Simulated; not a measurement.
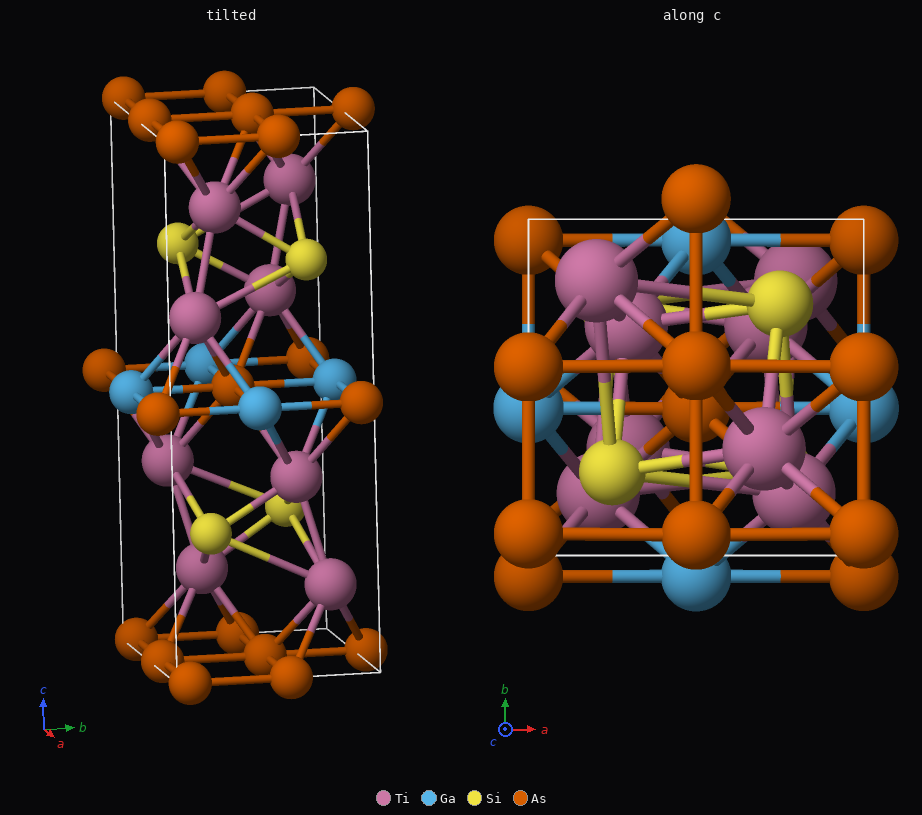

Ball-and-stick model, viewed slightly off an axis and along the c axis. The conventional unit cell is drawn as a box. Cell: a = 5.13 Å, b = 5.13 Å, c = 13.30 Å, α = 90.00°, β = 95.30°, γ = 90.00°.

Source of the structure: a structure type filled with these elements by a generator (whether the compound takes this form wasn't checked). Earlier steps of the study, as a rule a relaxation of our own, may have changed the cell and positions, so they can lie some per cent off the listed ones. The program was used for an electronic-structure calculation on it.

> Caption:

The formula is Ti4GaSi2As3. It is base-centred monoclinic, space group C2 (No. 5). The cell comprises 2 formula units: 8 Ti, 2 Ga, 4 Si, 6 As. With all contacts inside bonding distance counted, the coordination numbers are Ti 9, Ga 8, Si 8 and As 8.

Setup: unnamed code, DFT PBE, scalar-relativistic, plane waves, PAW; a kinetic-energy cutoff of 420 eV, k-points about 0.17 Å⁻¹ apart, Gaussian smearing of 0.1 eV, no spin polarisation.

> What is the band gap, if any?

A metal: bands cross the Fermi level.

> State the Bader charges by element.

Ti +1.12 e; Ga -0.06 e; Si -1.17 e; As -0.95 to -0.56 e.

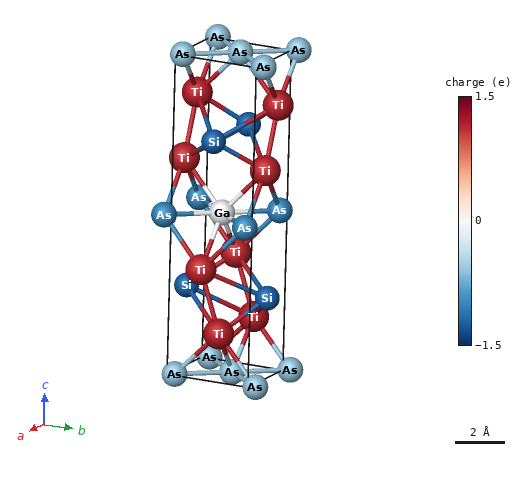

The atoms coloured by those charges. The run's cell of 10 atoms is drawn, so axes and origin can differ from the first picture.

> Is the structure in equilibrium?

Yes. All forces vanish to within 0.01 eV/Å. The pressure is 0.0 GPa, close to zero.

The PBE single point behind this (10 atoms in its input) needed 7.7 min of wall time on one thread of Intel Xeon Platinum 8375C (Ice Lake), with a peak memory of 2 GiB. Command: `dft run input.yaml --threads 1 --pin off --max-ram 2560MiB --backend cpu --events-out ev --progress --plain --runs-dir out`. The host was shared with other jobs. The program was a development build.
